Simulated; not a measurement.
# AlCo (Pm-3m) under biaxial strain in the (001) plane

Wanted: the shifts of the zone-centre modes of AlCo (Pm-3m) with strain.

Method: DFT PBEsol, scalar-relativistic, plane waves, PAW; PAW set soft_1.

### Step 1. The starting structure

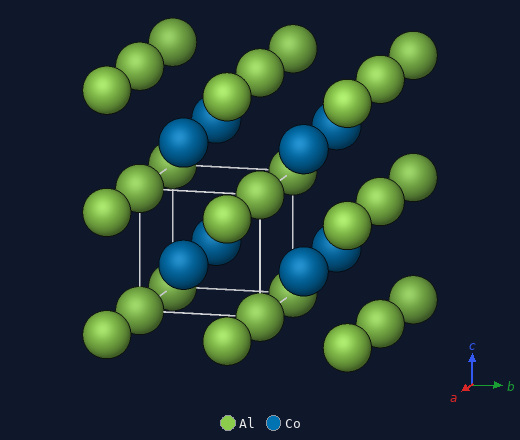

Start, viewed slightly off an axis; aluminium green, cobalt blue. 2×2×2 cells are drawn. Some periodic images of atoms are drawn too.

### Step 2. Relaxation

Harmonic phonons are second derivatives at a point where the forces vanish, and they are wanted at zero stress, so atoms and cell are relaxed first.

Contents of input.yaml:

```yaml
crystal:
  lattice:
    - [2.81940321, 0.0, 0.0]
    - [0.0, 2.81940321, 0.0]
    - [0.0, 0.0, 2.81940321]
  atoms:
    - { symbol: Al, position: [0.0, 0.0, 0.0] }
    - { symbol: Co, position: [0.5, 0.5, 0.5] }
kpoints:
  mp_grid: { grid: [14, 14, 14] }
hamiltonian:
  xc: pbesol
  pseudopotentials: { kind: paw, paw: { folder: soft_1 }, xc_functional: pbe }
scf:
  occupations: { method: gaussian, width: 0.1 }
output:
  forces: true
  stress: true
  eigenvalues: true
  write_density: true
  write_potential: true
  elf: true
  volumetric_format: npy
relax:
  adjacent_minimum: "off"
  f_tol: 0.005
  max_steps: 80
  cell: { stress_tol: 0.05 }
```

Started as:

```
$ dft run input.yaml --threads 4 --pin off --max-ram 10240MiB --backend cpu --events-out ev --progress --plain --runs-dir out
```

Numbers of over 12 decimals in the logs are rounded to 6 here.

The program printed:

```text
Engine: dft, aarch64-unknown-linux-gnu
Pseudopotentials: kind: paw
Pseudopotential: Al, paw, valence charge 3, recommended cutoff 420 eV (normal), soft_1/Al.paw
Pseudopotential: Co, paw, valence charge 17, recommended cutoff 420 eV (normal), soft_1/Co.paw
Functional definition: PBEsol
  exchange = pbesol_x
  correlation = pbesol_c
Crystal: 2 atoms, lattice volume = 22.412 Å³
Basis set: ecut = 420 eV, 461 PW (Γ), exchange–correlation on 40×40×40 points (8 copies of the dense FFT grid, shifted against one another)
Bands: 14, of which v1, the nominal top of the filled ones, is band 10 counted from 1 (9 counted from 0)
Symmetry: 48 space group operations
Space group: Pm-3m (ITA 221), of the structure as read, at distance tolerance 2.8e-5 Å
k-points: 120 of 2744
Non-local potential: Al, projectors of the file, l = 0: 2, l = 1: 2, l = 2: 1
Non-local potential: Co, projectors of the file, l = 0: 3, l = 1: 2, l = 2: 3, l = 3: 1
PAW form: soft (Blöchl's): semilocal exchange-correlation on the pseudo side does not see the compensation charge
PAW frozen core: Al, regenerated for the run's functional, and the local potential with it (the file was generated under x = pbe(κ = 0.804, μ = 0.219515), c = pbe(β = 0.066725))
PAW frozen core: Co, regenerated for the run's functional, and the local potential with it (the file was generated under x = pbe(κ = 0.804, μ = 0.219515), c = pbe(β = 0.066725))
PAW one-centre angular grid: Al, 110 points (default); XC on 64 Gauss nodes
PAW one-centre angular grid: Co, 590 points (default); XC on 64 Gauss nodes
Initial density: superposition of atomic densities (chi_scale 0.1, normalization cell, long waves kept (reshape's long-wave potential 0.00 eV rms))
Initial wavefunctions: pseudopotential atomic-orbital guess
Functional: x = pbesol(κ = 0.804, μ = 0.123457), c = pbesol(β = 0.046)
SCF iter   1: F=—  HF=-5618.994097 eV  |F-HF|=—  |Δ(HF+E_count)|=         —  Δρ=6.93e-2  dr2=9.17e-1  ethr=3.10e-3  ⟨swp⟩=4.1  Hψ=7736  notcnv=0
preconditioner: auto → none  [metal: Δε(μ)=0.079 eV  Ē_g=8.725 eV  σ=0.100 eV  W_gap=0.41  n_scr=6 (ndim 8)  ℏωp=27.2 eV  f_vac=0.000  D(μ)=0.61/eV (n_scr^D=0)  sad-step TF]
SCF iter   2: F=—  HF=-5618.979806 eV  |F-HF|=—  |Δ(HF+E_count)|=   1.43e-2  Δρ=7.49e-2  dr2=1.10e0  ethr=3.10e-3  ⟨swp⟩=1.0  Hψ=2644  notcnv=0
SCF iter   3: F=—  HF=-5618.789151 eV  |F-HF|=—  |Δ(HF+E_count)|=   1.91e-1  Δρ=1.38e-2  dr2=3.69e-2  ethr=3.10e-3  ⟨swp⟩=2.2  Hψ=2317  notcnv=0
SCF iter   4: F=—  HF=-5618.782590 eV  |F-HF|=—  |Δ(HF+E_count)|=   6.56e-3  Δρ=5.56e-3  dr2=5.25e-3  ethr=1.85e-4  ⟨swp⟩=1.2  Hψ=2564  notcnv=0  defer=8
SCF iter   5: F=—  HF=-5618.781528 eV  |F-HF|=—  |Δ(HF+E_count)|=   1.06e-3  Δρ=6.92e-4  dr2=9.75e-5  ethr=2.63e-5  ⟨swp⟩=1.1  Hψ=1724  notcnv=0  defer=8
SCF iter   6: F=—  HF=-5618.781516 eV  |F-HF|=—  |Δ(HF+E_count)|=   1.15e-5  Δρ=6.15e-5  dr2=5.05e-7  ethr=4.87e-7  ⟨swp⟩=2.2  Hψ=2202  notcnv=0  defer=8
SCF iter   7: F=-5618.781516 eV  HF=-5618.781516 eV  |F-HF|=6.97e-9  |Δ(HF+E_count)|=   2.87e-7  Δρ=6.80e-6  dr2=7.51e-9  ethr=5.00e-10  ⟨swp⟩=8.6  Hψ=11024  notcnv=0
SCF 1 converged in 7 iterations: F = -5618.781516 eV  dr2 = 7.51e-9
  greatest PAW one-centre occupation: 1.001 electrons in one spin orbital (limit 2), on the Co atom at site 1 (counted from 0), in its partial waves of l = 1
relax step   1: F+E_penalty+E_count = -5618.78151591 eV  Δ(F+E_penalty+E_count) = +0.000e0 eV  max|allowed force component| = 2.590e-29 eV/Å  Δτ_max = 0.0000 Å  P = +0.625 GPa  Ω = 22.412 Å³  (7 SCF iters, dr2 threshold 1.00e-7 eV, accepted)
Crystal: 2 atoms, lattice volume = 22.451 Å³
Initial density: handed on by an earlier stage of this run
Initial wavefunctions: those handed on with the density
iter 1 solved again at ethr=1.51e-8 eV; its pass at ethr=3.10e-3 eV (dr2=3.03e-6 eV) is discarded
SCF iter   1: F=—  HF=-5618.781583 eV  |F-HF|=—  |Δ(HF+E_count)|=         —  Δρ=1.58e-4  dr2=3.81e-6  ethr=1.51e-8  ⟨swp⟩=2.0  Hψ=9606  notcnv=0
preconditioner: auto → none  [metal: Δε(μ)=0.071 eV  Ē_g=8.499 eV  σ=0.100 eV  W_gap=0.35  n_scr=6 (ndim 8)  ℏωp=27.1 eV  f_vac=0.000  D(μ)=0.67/eV (n_scr^D=6)]
SCF iter   2: F=—  HF=-5618.781610 eV  |F-HF|=—  |Δ(HF+E_count)|=   2.73e-5  Δρ=4.08e-5  dr2=2.37e-7  ethr=1.51e-8  ⟨swp⟩=1.3  Hψ=1814  notcnv=0
iter 3 did not close the SCF: its close was put off for the readings that it lacked (scf_convergence_deferred on its scf_iter line)
SCF iter   3: F=-5618.781610 eV  HF=-5618.781610 eV  |F-HF|=9.15e-9  |Δ(HF+E_count)|=   1.14e-7  Δρ=7.94e-6  dr2=8.72e-9  ethr=1.19e-9  ⟨swp⟩=2.0  Hψ=2344  notcnv=0
iter 4 did not close the SCF: its close was put off for the readings that it lacked (scf_convergence_deferred on its scf_iter line)
SCF iter   4: F=-5618.781610 eV  HF=-5618.781610 eV  |F-HF|=3.04e-10  |Δ(HF+E_count)|=   1.92e-9  Δρ=2.27e-6  dr2=6.22e-10  ethr=4.36e-11  ⟨swp⟩=2.4  Hψ=2562  notcnv=0
iter 5 did not close the SCF: its close was put off for the readings that it lacked (scf_convergence_deferred on its scf_iter line)
SCF iter   5: F=-5618.781610 eV  HF=-5618.781610 eV  |F-HF|=2.73e-12  |Δ(HF+E_count)|=  2.82e-11  Δρ=7.54e-8  dr2=6.35e-13  ethr=3.11e-12  ⟨swp⟩=1.0  Hψ=1695  notcnv=0
SCF iter   6: F=-5618.781610 eV  HF=-5618.781610 eV  |F-HF|=9.09e-13  |Δ(HF+E_count)|=  2.73e-12  Δρ=3.77e-9  dr2=1.84e-15  ethr=1.00e-12  ⟨swp⟩=3.3  Hψ=6271  notcnv=0
SCF 2 converged in 6 iterations: F = -5618.781610 eV  dr2 = 1.84e-15
relax step   2: F+E_penalty+E_count = -5618.78160979 eV  Δ(F+E_penalty+E_count) = -9.387e-5 eV  max|allowed force component| = 5.193e-30 eV/Å  Δτ_max = 0.0000 Å  P = +0.277 GPa  Ω = 22.451 Å³  energy of the carried Pulay correction = -1.820e-5 eV  (6 SCF iters, dr2 threshold 2.00e-7 eV, accepted)
Crystal: 2 atoms, lattice volume = 22.483 Å³
iter 1 solved again at ethr=1.03e-8 eV; its pass at ethr=3.10e-3 eV (dr2=2.06e-6 eV) is discarded
SCF iter   1: F=—  HF=-5618.781595 eV  |F-HF|=—  |Δ(HF+E_count)|=         —  Δρ=1.30e-4  dr2=2.56e-6  ethr=1.03e-8  ⟨swp⟩=2.0  Hψ=9606  notcnv=0
preconditioner: auto → none  [metal: Δε(μ)=0.072 eV  Ē_g=8.488 eV  σ=0.100 eV  W_gap=0.36  n_scr=6 (ndim 8)  ℏωp=27.1 eV  f_vac=0.000  D(μ)=0.68/eV (n_scr^D=6)]
iter 2 did not close the SCF: its close was put off for the readings that it lacked (scf_convergence_deferred on its scf_iter line)
SCF iter   2: F=-5618.781623 eV  HF=-5618.781623 eV  |F-HF|=1.31e-7  |Δ(HF+E_count)|=   2.75e-5  Δρ=3.32e-5  dr2=1.54e-7  ethr=1.03e-8  ⟨swp⟩=1.5  Hψ=1937  notcnv=0
iter 3 did not close the SCF: its close was put off for the readings that it lacked (scf_convergence_deferred on its scf_iter line)
SCF iter   3: F=-5618.781623 eV  HF=-5618.781623 eV  |F-HF|=5.30e-9  |Δ(HF+E_count)|=   8.22e-8  Δρ=6.33e-6  dr2=5.36e-9  ethr=7.69e-10  ⟨swp⟩=2.0  Hψ=2370  notcnv=0
iter 4 did not close the SCF: its close was put off for the readings that it lacked (scf_convergence_deferred on its scf_iter line)
SCF iter   4: F=-5618.781623 eV  HF=-5618.781623 eV  |F-HF|=2.20e-10  |Δ(HF+E_count)|=   1.41e-9  Δρ=1.91e-6  dr2=4.45e-10  ethr=2.68e-11  ⟨swp⟩=2.1  Hψ=2528  notcnv=0
iter 5 did not close the SCF: its close was put off for the readings that it lacked (scf_convergence_deferred on its scf_iter line)
SCF iter   5: F=-5618.781623 eV  HF=-5618.781623 eV  |F-HF|=1.82e-12  |Δ(HF+E_count)|=  2.36e-11  Δρ=4.36e-8  dr2=2.04e-13  ethr=2.22e-12  ⟨swp⟩=1.1  Hψ=1699  notcnv=0
SCF iter   6: F=-5618.781623 eV  HF=-5618.781623 eV  |F-HF|=1.82e-12  |Δ(HF+E_count)|=    0.00e0  Δρ=3.01e-9  dr2=8.68e-16  ethr=1.00e-12  ⟨swp⟩=3.3  Hψ=6247  notcnv=0
SCF 3 converged in 6 iterations: F = -5618.781623 eV  dr2 = 8.68e-16
relax step   3: F+E_penalty+E_count = -5618.78162289 eV  Δ(F+E_penalty+E_count) = -1.311e-5 eV  max|allowed force component| = 3.123e-30 eV/Å  Δτ_max = 0.0000 Å  P = +0.001 GPa  Ω = 22.483 Å³  energy of the carried Pulay correction = -3.272e-5 eV  (6 SCF iters, dr2 threshold 1.92e-7 eV, accepted)
Initial wavefunctions: pseudopotential atomic-orbital guess (no wavefunctions were taken with the density)
iter 1 solved again at ethr=1.39e-8 eV; its pass at ethr=3.10e-3 eV (dr2=2.78e-6 eV) is discarded
SCF iter   1: F=—  HF=-5618.781622 eV  |F-HF|=—  |Δ(HF+E_count)|=         —  Δρ=3.73e-6  dr2=1.09e-9  ethr=1.39e-8  ⟨swp⟩=3.0  Hψ=12737  notcnv=0
preconditioner: auto → none  [metal: Δε(μ)=0.071 eV  Ē_g=8.488 eV  σ=0.100 eV  W_gap=0.35  n_scr=6 (ndim 8)  ℏωp=27.1 eV  f_vac=0.000  D(μ)=0.68/eV (n_scr^D=6)]
SCF iter   2: F=—  HF=-5618.781648 eV  |F-HF|=—  |Δ(HF+E_count)|=   2.60e-5  Δρ=1.96e-6  dr2=1.93e-10  ethr=5.44e-12  ⟨swp⟩=2.0  Hψ=2912  notcnv=0
iter 3 did not close the SCF: its close was put off for the readings that it lacked (scf_convergence_deferred on its scf_iter line)
SCF iter   3: F=-5618.781648 eV  HF=-5618.781648 eV  |F-HF|=1.36e-11  |Δ(HF+E_count)|=  9.55e-11  Δρ=5.44e-7  dr2=1.39e-11  ethr=1.00e-12  ⟨swp⟩=2.8  Hψ=2441  notcnv=0
iter 4 did not close the SCF: its close was put off for the readings that it lacked (scf_convergence_deferred on its scf_iter line)
SCF iter   4: F=-5618.781648 eV  HF=-5618.781648 eV  |F-HF|=0.00e0  |Δ(HF+E_count)|=  1.18e-11  Δρ=9.22e-8  dr2=8.15e-13  ethr=1.00e-12  ⟨swp⟩=1.0  Hψ=1680  notcnv=0
iter 5 did not close the SCF: its close was put off for the readings that it lacked (scf_convergence_deferred on its scf_iter line)
SCF iter   5: F=-5618.781648 eV  HF=-5618.781648 eV  |F-HF|=1.82e-12  |Δ(HF+E_count)|=    0.00e0  Δρ=2.61e-8  dr2=3.28e-14  ethr=1.00e-12  ⟨swp⟩=1.0  Hψ=1680  notcnv=0
iter 6 did not close the SCF: its close was put off for the readings that it lacked (scf_convergence_deferred on its scf_iter line)
SCF iter   6: F=-5618.781648 eV  HF=-5618.781648 eV  |F-HF|=2.73e-12  |Δ(HF+E_count)|=  9.09e-13  Δρ=3.03e-9  dr2=1.72e-15  ethr=1.00e-12  ⟨swp⟩=1.0  Hψ=1680  notcnv=0
SCF iter   7: F=-5618.781648 eV  HF=-5618.781648 eV  |F-HF|=9.09e-13  |Δ(HF+E_count)|=    0.00e0  Δρ=1.23e-9  dr2=2.64e-16  ethr=1.00e-12  ⟨swp⟩=1.9  Hψ=4293  notcnv=0
SCF 4 converged in 7 iterations: F = -5618.781648 eV  dr2 = 2.64e-16
relax step   4: F+E_penalty+E_count = -5618.78164758 eV  Δ(F+E_penalty+E_count) = -2.469e-5 eV  max|allowed force component| = 1.035e-30 eV/Å  Δτ_max = 0.0000 Å  P = +0.003 GPa  Ω = 22.483 Å³  stress off target by 2.76e-3 GPa  SCF on the basis re-selected at this cell (its energy is not comparable with the rows above)  (7 SCF iters)
basis re-selected at this cell: Δ(F+E_penalty+E_count) = -2.469e-5 eV, ΔP = +0.001 GPa vs the last step (what re-selecting the basis moved, of the pressure what is left beyond the Pulay correction that the steps carried, after the strain that the cell walked since its last selection, with what the two solves' SCF thresholds leave and, on support functions, any second-order correction that the steps lacked; it is no m [...]
SCF converged after 7 iterations
Free energy (F): -5618.781648 eV
Harris-Foulkes:  -5618.781648 eV  (|F-HF|=9.09e-13)
Internal energy: -5618.778269 eV  (E = F + TS)
E sigma→0 (E₀):  -5618.779958 eV
Entropy (-TS):   -0.003378 eV (-1.689 meV/atom)
Fermi energy:    14.859799 eV
--- Per-component energies (eV) ---
  E_band       = -276.501100
  E_kinetic    = 323.195128
  E_local      = -3456.899952  (includes V_loc(G=0)·N_el)
  E_nonlocal   = 450.211349
  E_hartree    = 1562.408173
  E_xc         = -131.757735
  E_vxc        = -151.246165  (∫ρ·V_xc dr)
  E_paw        = -2000.614351  (= ΣΔE_a)
  E_vpaw       = -566.577810  (= ΣTr[D̂ρ^β])
  E_aug_tail   = 0.000002  (compensation charges beyond the density's cutoff)
  E_ewald      = -2365.528443
  E_core_change = 0.207559  (= ΣΔE_core)
  E_smearing   = -0.003378  (= −TS)
  E_closure    = 0.000000  (closes the sum)
  Σ components = -5618.781648   (vs F -5618.781648, Δ=0.00e0)
--- Forces (eV/Å), atoms counted from 1 ---
  atom   1  Al     0.00000000     0.00000000     0.00000000
  atom   2  Co     0.00000000     0.00000000     0.00000000
  max |Σ_I F_I| component: 2.17e-30 eV/Å
--- Stress (GPa, compression-positive) ---
        0.002759       0.000000      -0.000000
        0.000000       0.002759       0.000000
       -0.000000       0.000000       0.002759
  P = ⅓ Tr σ = 0.0028 GPa (0.028 kbar)
--- Band table (eV; the first three rows and the last of 120) ---
  k-point 0: bands = [... 6 lower, 11.7175, 14.0008, 14.0008, 14.0008, 20.9327, 20.9327, 20.9327, 23.6878]
  k-point 1: bands = [... 6 lower, 11.7456, 13.9456, 13.9456, 14.0066, 19.9976, 21.0711, 21.0711, 23.6711]
  k-point 2: bands = [... 6 lower, 11.8257, 13.7981, 13.7981, 14.0231, 18.4451, 21.4690, 21.4690, 23.6219]
  k-point 119: bands = [... 6 lower, 10.7711, 14.6321, 14.6321, 17.1810, 17.1810, 17.1810, 19.2478, 20.3834]
--- Relaxed structure (3 steps of the walk, 3 accepted, 1 SCFs on fresh bases) ---
  F+E_penalty+E_count = -5618.78164758 eV   max|allowed force component| = 1.035e-30 eV/Å   (the final SCF, on the basis selected at the relaxed cell)
  cell:  # Å, volume = 22.4832 Å³
    - [2.822407, 0, 0]
    - [0, 2.822407, 0.0]
    - [0, 0.0, 2.822407]
  atoms:
    - { symbol: Al, position: [0, 0, 0] }
    - { symbol: Co, position: [0.5, 0.5, 0.5] }
```

The job ended after 2.4 s (4 threads of Arm Neoverse V2, shared host; peak memory 0.33 GiB; 8.1 s of CPU time).

This run has no spin polarisation, although Co can carry a moment.

Step by step:

| step | energy less that of the first step (eV) | largest force component (eV/Å) | pressure (GPa) | volume (Å³) |
| --- | --- | --- | --- | --- |
| 1 | 0.0000 | 0.0000 | 0.62 | 22.41 |
| 2 | -0.0001 | 0.0000 | 0.28 | 22.45 |
| 3 | -0.0001 | 0.0000 | 0.00 | 22.48 |
| 4* | -0.0001 | 0.0000 | 0.00 | 22.48 |

Relaxation steps marked * repeat the geometry before them on a plane-wave basis chosen anew for their cell, so energy and pressure can jump there.

Forces are held to the 48 operations that the run works with; a distortion that breaks them can't arise in this run.

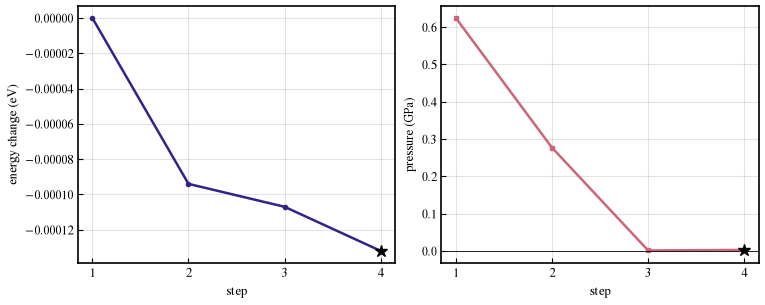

Energy and pressure along the relaxation. Stars mark steps on a basis chosen anew.

| conventional cell, symmetrised | before | after | change |
| --- | --- | --- | --- |
| a (Å) | 2.819 | 2.822 | +0.1 % |
| b (Å) | 2.819 | 2.822 | +0.1 % |
| c (Å) | 2.819 | 2.822 | +0.1 % |
| volume (Å³/atom) | 11.21 | 11.24 | +0.3 % |

The relaxed structure:

```xyz
2
Lattice="2.8224 0.0000 0.0000 0.0000 2.8224 0.0000 0.0000 0.0000 2.8224" Properties=species:S:1:pos:R:3 pbc="T T T"
Al    0.0000    0.0000    0.0000
Co    1.4112    1.4112    1.4112
```

This step gave:

* pressure: 0.002759 GPa
* volume per atom: 11.24 Å³
* gap on the k-mesh: 0 eV

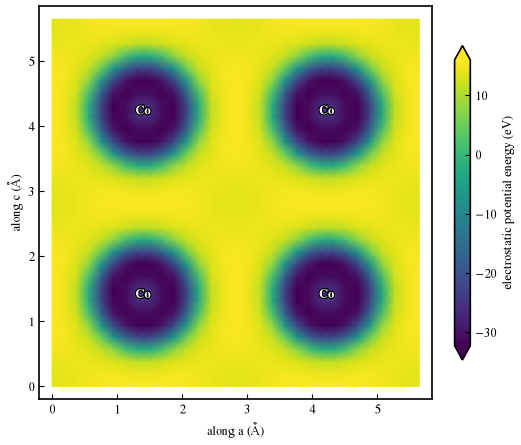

Electrostatic potential energy in the ac plane at fractional y = 0.500, with atoms of Co within 0.2 Å of it. With pseudopotentials it is smooth inside the atoms' cores, unlike the true potential.

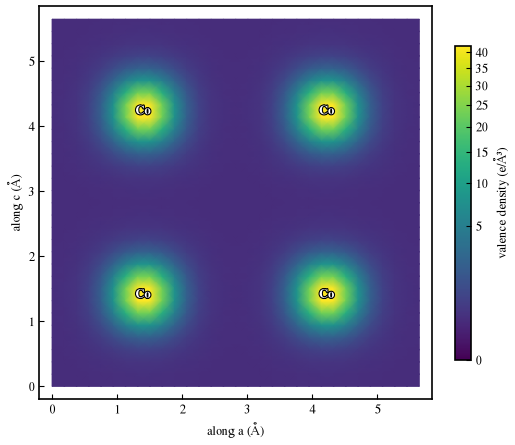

Valence density in the ac plane at fractional y = 0.500, with atoms of Co within 0.2 Å of it. It is the smooth field of the valence electrons, not physical close to the nuclei. The colour scale is stretched toward low values.

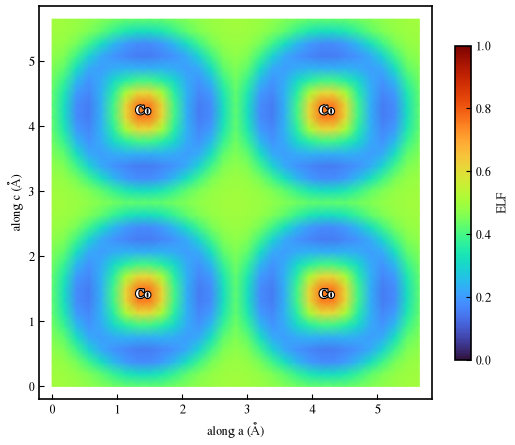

ELF in the ac plane at fractional y = 0.500, with atoms of Co within 0.2 Å of it. It is the smooth field of the valence electrons, not physical close to the nuclei.

In this step the volume went from 11.21 to 11.24 Å³/atom.

### Step 3. Tight relaxation

Phonons need small forces and stress, so the relaxation is finished with tight tolerances on 16×16×16 k points.

Contents of input.yaml:

```yaml
crystal:
  lattice:
    - [2.8224065082, 0.0, 0.0]
    - [0.0, 2.8224065082, 0.0]
    - [0.0, 0.0, 2.8224065082]
  atoms:
    - { symbol: Al, position: [0.0, 0.0, 0.0] }
    - { symbol: Co, position: [0.5, 0.5, 0.5] }
kpoints:
  mp_grid: { grid: [16, 16, 16] }
hamiltonian:
  xc: pbesol
  pseudopotentials: { kind: paw, paw: { folder: soft_1 }, xc_functional: pbe }
scf:
  occupations: { method: methfessel_paxton, width: 0.2 }
output:
  forces: true
  stress: true
  eigenvalues: true
relax:
  adjacent_minimum: "off"
  f_tol: 0.001
  max_steps: 60
  cell: { stress_tol: 0.01 }
```

The program printed:

```text
[...]
Crystal: 2 atoms, lattice volume = 22.483 Å³
Basis set: ecut = 420 eV, 461 PW (Γ), exchange–correlation on 40×40×40 points (8 copies of the dense FFT grid, shifted against one another)
Bands: 14, of which v1, the nominal top of the filled ones, is band 10 counted from 1 (9 counted from 0)
Symmetry: 48 space group operations
[...]
k-points: 165 of 4096
[...]
k-point 164: bands = [... 6 lower, 10.7726, 14.6327, 14.6327, 17.1846, 17.1846, 17.1846, 19.2535, 20.3869]
--- Relaxed structure (3 steps of the walk, 3 accepted, 1 SCFs on fresh bases) ---
[...]
cell:  # Å, volume = 22.4785 Å³
    - [2.822209, 0, 0.0]
    - [0, 2.822209, 0]
    - [0.0, 0, 2.822209]
  atoms:
    - { symbol: Al, position: [0, 0, 0] }
    - { symbol: Co, position: [0.500000, 0.500000, 0.500000] }
[key lines of the parts left out:]
SCF converged after 5 iterations
Free energy (F): -5618.777913 eV
Fermi energy:    14.862561 eV
P = ⅓ Tr σ = 0.0005 GPa (0.005 kbar)
```

Elapsed: 2.7 s, on 4 threads; peak memory 0.35 GiB.

Little changed from the start: no atom moved by 0.005 Å and no cell edge by 0.1 %.

Numbers from this step:

```yaml
pressure: 5.46e-4 GPa
```

The forces vanish by symmetry and the pressure is 0.001 GPa, within the tolerances set. The cell now holds 11.24 Å³/atom.

(Part 1 of 2 ends here.)

[Logs are printed without paths, hosts, clocks, repeated set-up lines and the standing remarks that a program may print on its own settings, such as how far it seeks lower states.]

[Hosts, paths, dates, database ids (printed as entryN), source tags and the programs' standing remarks are cut or masked in the printed files.]
